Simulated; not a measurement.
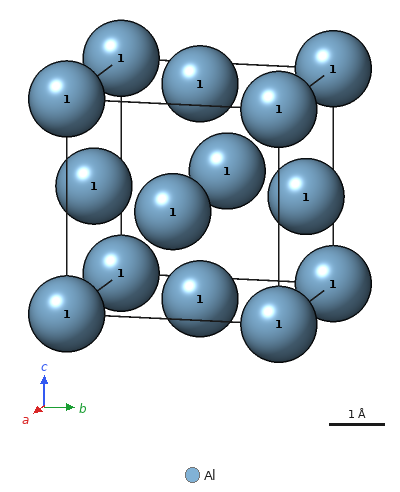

The structure as given in the input (spheres-only view of the cell 4 times as large as that of the calculation, set on its symmetry axes, seen slightly off an axis; atoms are numbered from 1 in the order of the input).

**Al: single-point calculation**

Al (Fm-3m, 1 atom in the cell), computed with DFT, PBE, plane waves, PAW, no spin polarisation.

The structure derives from an entry of the Crystallography Open Database. Some settings of this run were made unusual or wrong on purpose. Figures and captions count atoms from 1; the log counts them from 0 in places.

The input
```yaml
crystal:
  lattice:
    - [0.0, 2.01742, 2.01742]
    - [2.01742, 0.0, 2.01742]
    - [2.01742, 2.01742, 0.0]
  atoms:
    - { symbol: Al, position: [0.0, 0.0, 0.0] }
hamiltonian:
  xc: pbe
  pseudopotentials: { kind: paw }
basis:
  ecutwfc: 420
kpoints:
  mp_grid: { grid: [13, 13, 13] }
scf:
  occupations: { method: fermi_dirac, width: 0.1 }
  lower_state_search: "off"
  n_extra_bands: 1
  max_iter: 80
output:
  forces: true
  stress: true
```

Run on 2 threads of Arm Neoverse V2, 24 GiB of memory available, shared host.

Command:
```bash
dft run input.yaml --threads 2 --pin off --max-ram 5120MiB --backend cpu --events-out ev --progress --plain --runs-dir out
```

Output
```
scf.n_extra_bands = 1 over 2 filled bands (N_el = 3.0): the run solves 3 bands
Engine: dft, aarch64-unknown-linux-gnu
Pseudopotentials: kind: paw
Pseudopotential: Al, paw, valence charge 3, recommended cutoff 420 eV (normal), Al.paw
Functional definition: PBE
  parameter kappa = 0.804
  parameter beta = 0.06672455060314922
  exchange = pbe_x(kappa = kappa, mu = beta*pi^2/3)
  correlation = pbe_c(beta = beta)
Crystal: 1 atoms, lattice volume = 16.422 Å³
Basis set: ecut = 420 eV, 331 PW (Γ), exchange–correlation on 40×40×40 points (8 copies of the dense FFT grid, shifted against one another)
Bands: 3, of which v1, the nominal top of the filled ones, is band 2 counted from 1 (1 counted from 0)
Symmetry: 48 space group operations
Space group: Fm-3m (ITA 225), of the structure as read, at distance tolerance 2.5e-5 Å
k-points: 84 of 2197
Non-local potential: Al, projectors of the file, l = 0: 2, l = 1: 2, l = 2: 1
PAW form: soft (Blöchl's): semilocal exchange-correlation on the pseudo side does not see the compensation charge
PAW one-centre angular grid: Al, 110 points (default); XC on 64 Gauss nodes
Initial density: superposition of atomic densities (neutral atoms: chi_scale 0, normalization atom), corrected by the library's trained network
Initial wavefunctions: pseudopotential atomic-orbital guess
Functional: x = pbe(κ = 0.804, μ = 0.2195149727645171), c = pbe(β = 0.06672455060314922)
SCF iter   1: F=—  HF=-537.505907 eV  |F-HF|=—  |Δ(HF+E_count)|=         —  Δρ=4.93e-4  dr2=1.27e-5  ethr=1.77e-3  ⟨swp⟩=4.6  Hψ=3343  notcnv=0
preconditioner: auto → none  [metal: Δε(μ)=0.078 eV  Ē_g=8.671 eV  σ=0.100 eV  W_gap=0.19  n_scr=0 (ndim 8)  ℏωp=15.9 eV  f_vac=0.000  D(μ)=0.43/eV (n_scr^D=0)]
SCF iter   2: F=—  HF=-537.505961 eV  |F-HF|=—  |Δ(HF+E_count)|=   5.44e-5  Δρ=2.48e-4  dr2=3.23e-6  ethr=4.23e-7  ⟨swp⟩=1.9  Hψ=1029  notcnv=0
iter 3 did not close the SCF: its close was put off for the readings that it lacked (scf_convergence_deferred on its scf_iter line)
SCF iter   3: F=-537.505973 eV  HF=-537.505973 eV  |F-HF|=2.66e-10  |Δ(HF+E_count)|=   1.16e-5  Δρ=1.19e-5  dr2=2.00e-8  ethr=1.08e-7  ⟨swp⟩=2.0  Hψ=377  notcnv=0
iter 4 did not close the SCF: its close was put off for the readings that it lacked (scf_convergence_deferred on its scf_iter line)
SCF iter   4: F=-537.505973 eV  HF=-537.505973 eV  |F-HF|=5.07e-10  |Δ(HF+E_count)|=   1.36e-9  Δρ=5.68e-6  dr2=5.03e-9  ethr=6.67e-10  ⟨swp⟩=1.0  Hψ=252  notcnv=0
iter 5 did not close the SCF: its close was put off for the readings that it lacked (scf_convergence_deferred on its scf_iter line)
SCF iter   5: F=-537.505973 eV  HF=-537.505973 eV  |F-HF|=9.55e-12  |Δ(HF+E_count)|=  3.56e-10  Δρ=2.88e-7  dr2=1.01e-11  ethr=1.68e-10  ⟨swp⟩=1.1  Hψ=259  notcnv=0
SCF iter   6: F=-537.505973 eV  HF=-537.505973 eV  |F-HF|=2.27e-13  |Δ(HF+E_count)|=  5.12e-12  Δρ=5.20e-8  dr2=3.72e-13  ethr=1.00e-12  ⟨swp⟩=1.1  Hψ=777  notcnv=0
SCF 1 converged in 6 iterations: F = -537.505973 eV  dr2 = 3.72e-13
  greatest PAW one-centre occupation: 0.445 electrons in one spin orbital (limit 2), on the Al atom at site 0 (counted from 0), in its partial waves of l = 0
```

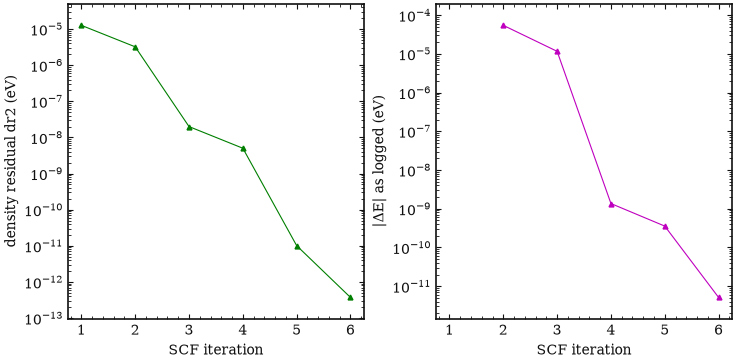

Convergence of the self-consistent field: density residual dr2 and size of the energy change against the SCF iteration. The residual falls at every step.

```
SCF converged after 6 iterations
Free energy (F): -537.505973 eV
Harris-Foulkes:  -537.505973 eV  (|F-HF|=2.27e-13)
Internal energy: -537.491677 eV  (E = F + TS)
E sigma→0 (E₀):  -537.498825 eV
Entropy (-TS):   -0.014295 eV (-14.295 meV/atom)
Fermi energy:    7.930624 eV
--- Per-component energies (eV) ---
  E_band       = 10.688824
  E_kinetic    = 22.854540
  E_local      = 9.975927  (includes V_loc(G=0)·N_el)
  E_nonlocal   = 10.307608
  E_hartree    = 0.105889
  E_xc         = -39.760752
  E_vxc        = -28.996181  (∫ρ·V_xc dr)
  E_paw        = -467.343282  (= ΣΔE_a)
  E_vpaw       = -3.664847  (= ΣTr[D̂ρ^β])
  E_aug_tail   = -0.000002  (compensation charges beyond the density's cutoff)
  E_ewald      = -73.631606
  E_smearing   = -0.014295  (= −TS)
  E_closure    = 0.000000  (closes the sum)
  Σ components = -537.505973   (vs F -537.505973, Δ=0.00e0)
--- Forces (eV/Å), atoms counted from 1 ---
  atom   1  Al     0.00000000     0.00000000     0.00000000
  max |Σ_I F_I| component: 1.75e-32 eV/Å
--- Stress (GPa, compression-positive) ---
        0.291035      -0.000000       0.000000
       -0.000000       0.291035      -0.000000
        0.000000      -0.000000       0.291035
  P = ⅓ Tr σ = 0.2910 GPa (2.910 kbar)
--- Band table (eV; the first three rows and the last of 84) ---
  k-point 0: bands = ["-3.1659", "20.5418", "20.5418"]
  k-point 1: bands = ["-3.0047", "18.2412", "20.0698"]
  k-point 2: bands = ["-2.5221", "15.1467", "19.4251"]
  k-point 83: bands = ["6.0882", "7.5249", "8.6682"]
```

Outcome

```tsv
quantity	value
outcome	converged
space group (tolerance 0.01 Å)	Fm-3m (225)
electrons treated	3
free energy	−537.5060 eV
Fermi energy	7.931 eV
pressure	0.29 GPa
largest force (length of the vector)	under 0.001 eV/Å
peak memory	0.24 GiB
```

Some settings of this run were drawn to be unusual or wrong. It converged; results that depend on the unusual settings are not reference values.

Time and hardware: the run behind this needed 0.37 s (wall time) on 2 threads of Arm Neoverse V2. The machine was shared, so the time is rough. The program was a development build.
